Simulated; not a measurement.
**Run report: Ta3O, single-point calculation (part 1 of 3)**

System: Ta3O (slab, 4 atoms in the cell).
Method: DFT, PBEsol, plane waves, PAW, PAW set soft_1, spin-polarised.

The structure derives from an entry of the Crystallography Open Database. Figures and captions count atoms from 1; the log counts them from 0 in places.

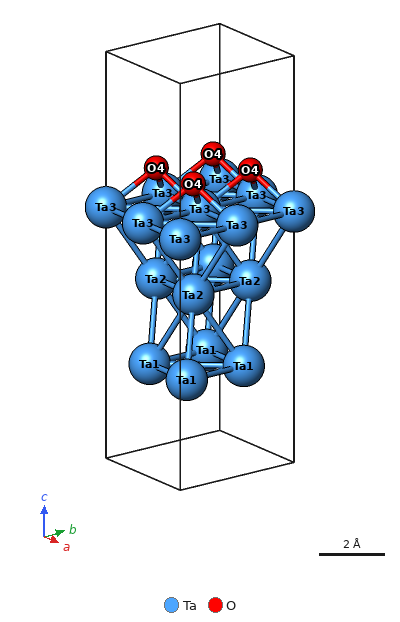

The structure (ball-and-stick view of the 2 × 2 repeat of the cell, with the vacuum cut short, seen slightly off an axis; atoms are numbered from 1 in the order of the input). Near neighbours in the crystal (not all of them lie inside the picture): Ta has 9 Ta at 2.93 to 2.95 Å; Ta has 12 Ta at 2.93 to 2.95 Å; Ta has 3 O at 2.04 Å and 9 Ta at 2.93 to 2.95 Å; O has 3 Ta at 2.04 Å.

## Input file
```yaml
crystal:
  lattice:
    - [2.9524503654, 0.0, 0.0]
    - [-1.4762251827, 2.5568970199, 0.0]
    - [0.0, 0.0, 20.2740341118]
  atoms:
    - { symbol: Ta, position: [0.6666666667, 0.3333333333, 0.1972966987] }
    - { symbol: Ta, position: [0.3333333333, 0.6666666667, 0.3150208171] }
    - { symbol: Ta, position: [0.0, 0.0, 0.4327719912] }
    - { symbol: O, position: [0.3333333333, 0.6666666667, 0.488253526] }
basis:
  ecutwfc: 420
kpoints:
  mp_grid: { grid: [9, 9, 1] }
hamiltonian:
  xc: pbesol
  pseudopotentials: { kind: paw, paw: { folder: soft_1 } }
scf:
  occupations: { method: tetrahedron }
output:
  forces: true
  eigenvalues: true
efield:
  axis: 3
  dipole_correction: true
  ramp_width: 0.04
magnetization:
  spin_polarized: true
```

Machine: 1 thread of Arm Neoverse V2, 24 GiB of memory available, shared host.

Command:
```bash
dft run input.yaml --threads 1 --pin off --max-ram 3072MiB --backend cpu --events-out ev --progress --plain --runs-dir out
```

## The program's output
```
Warning: output.forces, output.stress, relax.cell or npt_langevin: where a Kohn–Sham band that disperses or a degenerate level is filled in part under the method tetrahedron, the forces or the stress that this run publishes need not agree with its energy (scf.occupations.method in the input reference, under Limitations); prefer a smearing scheme for the forces or the stress
Warning: [file] the record states the generating functional pbe (its physics header spells it `PBE`), which answers neither for hamiltonian.xc's functional nor for the pbesol family's — results may be inconsistent (PPs are generated against a specific XC)
Warning: [file] the record states the generating functional pbe (its physics header spells it `PBE`), which answers neither for hamiltonian.xc's functional nor for the pbesol family's — results may be inconsistent (PPs are generated against a specific XC)
band count auto-derived: 31 (N_el = 45.0; filled up to band 23; 27 by the electrons, moments and atoms)
Engine: dft, aarch64-unknown-linux-gnu
Pseudopotentials: kind: paw
Pseudopotential: Ta, paw, valence charge 13, recommended cutoff 420 eV (normal), [file]
Pseudopotential: O, paw, valence charge 6, recommended cutoff 420 eV (normal), [file]
Functional definition: PBEsol
  exchange = pbesol_x
  correlation = pbesol_c
Crystal: 4 atoms, lattice volume = 153.051 Å³
Basis set: ecut = 420 eV, 2923 PW (Γ), exchange–correlation on 40×40×288 points (8 copies of the dense FFT grid, shifted against one another)
Bands: 31, of which v1, the nominal top of the filled ones, is band 23 counted from 1 (22 counted from 0)
Symmetry: 6 space group operations
Space group: P3m1 (ITA 156), of the structure as read, at distance tolerance 5.3e-5 Å
k-points: 12 of 81 (time reversal used)
Non-local potential: Ta, projectors of the file, l = 0: 3, l = 1: 2, l = 2: 2, l = 3: 1
Non-local potential: O, projectors of the file, l = 0: 2, l = 1: 2, l = 2: 1
PAW form: soft (Blöchl's): semilocal exchange-correlation on the pseudo side does not see the compensation charge
PAW frozen core: Ta, regenerated for the run's functional, and the local potential with it (the file was generated under x = pbe(κ = 0.804, μ = 0.2195149727645171), c = pbe(β = 0.06672455060314922))
PAW frozen core: O, regenerated for the run's functional, and the local potential with it (the file was generated under x = pbe(κ = 0.804, μ = 0.2195149727645171), c = pbe(β = 0.06672455060314922))
PAW one-centre angular grid: Ta, 590 points (default); XC on 64 Gauss nodes
PAW one-centre angular grid: O, 110 points (default); XC on 64 Gauss nodes
Initial density: superposition of atomic densities (neutral atoms: chi_scale 0, normalization atom)
Initial wavefunctions: pseudopotential atomic-orbital guess
Functional: x = pbesol(κ = 0.804, μ = 0.12345679012345678), c = pbesol(β = 0.046)
```

The run behind this (4 atoms in its input) needed 20 s of wall time on one thread of Arm Neoverse V2. The machine was shared, and the program was a development build.
